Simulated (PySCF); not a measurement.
# MgHCl (SMILES [MgH][Cl]): levels of theory compared

Aim: a comparison of 3 runs (BP86/6-31G*) of MgHCl. The setting varied is the integral approximation. Input form: a Python script.

The results are computed with PySCF 2.14.0.

4 further runs of the same task are left out: 4 set aside as unsound or not needed.

## (1) The structure to begin with

MgHCl: 3 atoms, total charge 0, spin state singlet. SMILES: `[MgH][Cl]`. Geometry: relaxed at PBE0-D4/def2-TZVP.

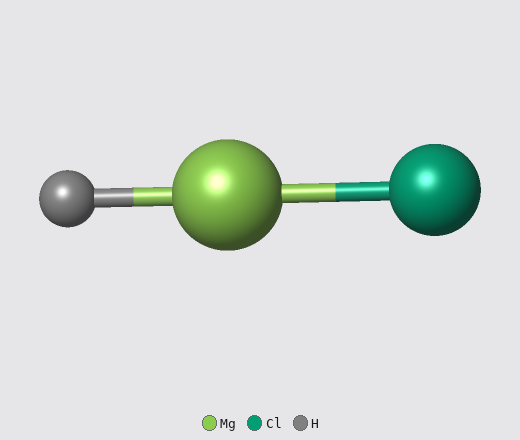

Viewed from a chosen angle; magnesium green, chlorine teal, hydrogen grey.

## (2) The energy at BP86/6-31G(d) (density fitting with def2-universal-jkfit, spherical functions) (run 1)

Contents of run.py:

```python
# [MgH][Cl]
from pyscf import gto, dft

mol = gto.M(
    atom='''
Mg    -0.283459    -0.003779    -0.156091
Cl     3.338201    -0.501722     1.771618
H     -3.075529     0.383047    -1.640660
''',
    verbose=3,
    charge=0,
    max_memory=1860,
    basis='6-31g*',
    unit='bohr',
    spin=0,
)

mf = dft.RKS(mol, xc='bp86')
mf = mf.density_fit(auxbasis='def2-universal-jkfit')
mf.conv_tol = 1e-10
mf.grids.level = 4
mf.kernel()
if not mf.converged:
    mf = mf.newton().run(mf.mo_coeff, mf.mo_occ)

e_tot = mf.e_tot
print('E(%s) = %.9f' % ('BP86', e_tot))
```

Run with:

```bash
$ OMP_NUM_THREADS=1 python run.py
```

What it wrote:

```text
converged SCF energy = -660.953569473855
E(BP86) = -660.953569474
```

Run time: 2.6 s. Hardware: 1 thread of Arm Neoverse V1, shared host; peak memory 0.21 GiB.

## (3) The energy at BP86/6-31G(d) (density fitting, spherical functions) (run 2)

Contents of job.py:

```python
# [MgH][Cl]
from pyscf import gto, dft
from pyscf import df

system = gto.M(
    atom='''
Mg    -0.150000    -0.002000    -0.082600
Cl     1.766500    -0.265500     0.937500
H     -1.627500     0.202700    -0.868200
''',
    charge=0,
    max_memory=1860,
    verbose=4,
    basis='6-31g*',
    spin=0,
)

mf = dft.RKS(system, xc='bp86')
mf = mf.density_fit(auxbasis=df.aug_etb(system, beta=2.0))
mf.conv_tol = 1e-10
mf.grids.level = 4
mf.kernel()
if not mf.converged:
    mf = mf.newton().run(mf.mo_coeff, mf.mo_occ)

etot = mf.e_tot
print('E(%s) = %.9f' % ('BP86', etot))
```

Run with:

```bash
$ OMP_NUM_THREADS=1 python job.py
```

What it wrote:

```text
PySCF version 2.14.0

[INPUT] num. atoms = 3
[INPUT] num. electrons = 30
[INPUT] charge = 0
[INPUT] spin (= nelec alpha-beta = 2S) = 0
[INPUT] symmetry False subgroup None
[INPUT] Mole.unit = angstrom
[INPUT] Symbol           X                Y                Z      unit          X                Y                Z       unit  Magmom
[INPUT]  1 Mg    -0.150000000000  -0.002000000000  -0.082600000000 AA   -0.283458918685  -0.003779452249  -0.156091377889 Bohr   0.0
[INPUT]  2 Cl     1.766500000000  -0.265500000000   0.937500000000 AA    3.338201199044  -0.501722286072   1.771618241780 Bohr   0.0
[INPUT]  3 H     -1.627500000000   0.202700000000  -0.868200000000 AA   -3.075529267730   0.383047485449  -1.640660221347 Bohr   0.0

nuclear repulsion = 55.4502018556742
number of shells = 18
number of NR pGTOs = 106
number of NR cGTOs = 38
basis = 6-31g*
ecp = {}
ETB for Cl: l = 0, exps = 0.285314 * 2^n , n = 0..17
ETB for Cl: l = 1, exps = 0.285314 * 2^n , n = 0..14
ETB for Cl: l = 2, exps = 0.285314 * 2^n , n = 0..11
ETB for Cl: l = 3, exps = 0.6541949250796738 * 2^n , n = 0..5
ETB for Cl: l = 4, exps = 1.5 * 2^n , n = 0..0
ETB for H: l = 0, exps = 0.3225556 * 2^n , n = 0..6
ETB for Mg: l = 0, exps = 0.0842122 * 2^n , n = 0..18
ETB for Mg: l = 1, exps = 0.0842122 * 2^n , n = 0..15
ETB for Mg: l = 2, exps = 0.0842122 * 2^n , n = 0..12
ETB for Mg: l = 3, exps = 0.17168072110752564 * 2^n , n = 0..6
ETB for Mg: l = 4, exps = 0.35 * 2^n , n = 0..0

******** <class 'pyscf.df.df_jk.DFRKS'> ********
method = DFRKS
initial guess = minao
damping factor = 0
level_shift factor = 0
DIIS = <class 'pyscf.scf.diis.CDIIS'>
diis_start_cycle = 1
diis_space = 8
diis_damp = 0
SCF conv_tol = 1e-10
SCF conv_tol_grad = None
SCF max_cycles = 50
direct_scf = False
XC library pyscf.dft.libxc version 7.0.0
    S. Lehtola, C. Steigemann, M. J.T. Oliveira, and M. A.L. Marques.,  SoftwareX 7, 1–5 (2018)
XC functionals = bp86
    A. D. Becke.,  Phys. Rev. A 38, 3098 (1988)
    J. P. Perdew.,  Phys. Rev. B 33, 8822 (1986)
radial grids:
    Treutler-Ahlrichs [JCP 102, 346 (1995); DOI:10.1063/1.469408] (M4) radial grids

becke partition: Becke, JCP 88, 2547 (1988); DOI:10.1063/1.454033
pruning grids: <function nwchem_prune>
grids dens level: 4
symmetrized grids: False
atomic radii adjust function: <function treutler_atomic_radii_adjust>
small_rho_cutoff = 0
Set gradient conv threshold to 1e-05
Initial guess from minao.
tot grids = 72360
init E= -660.894568539666
  HOMO = -0.302079685229619  LUMO = -0.0810307748263401  gap/eV = 6.01505
cycle= 1 E= -660.906258438737  delta_E= -0.0117  |g|= 0.343  |ddm|= 1.54
  HOMO = -0.1921468408497  LUMO = -0.0448136414521234  gap/eV = 4.00914
cycle= 2 E= -660.838014175139  delta_E= 0.0682  |g|= 0.574  |ddm|= 1.27
  HOMO = -0.249898600539138  LUMO = -0.0557855548035608  gap/eV = 5.28209
cycle= 3 E= -660.952063655888  delta_E= -0.114  |g|= 0.0501  |ddm|= 0.795
  HOMO = -0.267598428260656  LUMO = -0.0613536705261273  gap/eV = 5.61221
cycle= 4 E= -660.953449202204  delta_E= -0.00139  |g|= 0.014  |ddm|= 0.115
  HOMO = -0.264252949858361  LUMO = -0.0611469939033731  gap/eV = 5.52679
cycle= 5 E= -660.953556461749  delta_E= -0.000107  |g|= 0.00278  |ddm|= 0.0239
  HOMO = -0.264277617004667  LUMO = -0.061039691172686  gap/eV = 5.53039
cycle= 6 E= -660.953559109916  delta_E= -2.65e-06  |g|= 0.00072  |ddm|= 0.00507
  HOMO = -0.264209235320872  LUMO = -0.0610685773276518  gap/eV = 5.52774
cycle= 7 E= -660.953559311636  delta_E= -2.02e-07  |g|= 3.31e-05  |ddm|= 0.000987
  HOMO = -0.26422095230548  LUMO = -0.0610801874276845  gap/eV = 5.52774
cycle= 8 E= -660.953559312022  delta_E= -3.86e-10  |g|= 4.29e-06  |ddm|= 5.75e-05
  HOMO = -0.264220305016381  LUMO = -0.0610797767273987  gap/eV = 5.52774
cycle= 9 E= -660.95355931203  delta_E= -7.96e-12  |g|= 4.59e-07  |ddm|= 1.08e-05
  HOMO = -0.264220600292106  LUMO = -0.0610798827216008  gap/eV = 5.52774
Extra cycle  E= -660.95355931203  delta_E= 6.82e-13  |g|= 4.11e-07  |ddm|= 1.58e-06
converged SCF energy = -660.95355931203
E(BP86) = -660.953559312
```

It took 2.7 s on 1 thread of Arm Neoverse V1, shared host; peak memory 0.21 GiB.

## (4) A single-point energy at BP86/6-31G(d) (spherical functions) (run 3)

Contents of input.py:

```python
from pyscf import gto, dft

molecule = gto.M(
    atom='''
Mg    -0.283459    -0.003779    -0.156091
Cl     3.338201    -0.501722     1.771618
H     -3.075529     0.383047    -1.640660
''',
    basis='6-31g*',
    charge=0,
    verbose=3,
    unit='bohr',
    max_memory=1860,
    spin=0,
)

myscf = dft.RKS(molecule, xc='bp86')
myscf.grids.level = 4
myscf.conv_tol = 1e-10
myscf.kernel()
if not myscf.converged:
    myscf = myscf.newton().run(myscf.mo_coeff, myscf.mo_occ)

etot = myscf.e_tot
print('E = %.10f Eh' % etot)
```

Run with:

```bash
$ OMP_NUM_THREADS=1 python input.py
```

What it wrote:

```text
converged SCF energy = -660.953524896642
E = -660.9535248966 Eh
```

It took 2.5 s on 1 thread of Arm Neoverse V1, shared host; peak memory 0.21 GiB.

## (5) All runs side by side

```csv
run,level,integral approximation,energy (Eh),dipole moment (D),HOMO energy (eV),LUMO energy (eV),wall time
1,"BP86/6-31G* (density fitting with def2-universal-jkfit, spherical functions)",def2-universal-jkfit,-660.953569,1.55,-7.19,-1.66,2.6 s
2,"BP86/6-31G* (density fitting, spherical functions)",etb,-660.953559,1.55,-7.19,-1.66,2.7 s
3,BP86/6-31G* (spherical functions),none,-660.953525,1.55,-7.19,-1.66,2.5 s
```

## (6) Outcome

| quantity | value |
| --- | --- |
| run 3: total energy | -660.95352 Eh |
| run 3: dipole moment | 1.55 D |
| run 3: HOMO energy | -7.19 eV |
| run 3: LUMO energy | -1.66 eV |
| run 3: HOMO–LUMO gap | 5.53 eV |

**Reading.** Over the runs the total energy spans 0.001 eV. All runs together took 7.8 s, the longest 2.7 s.
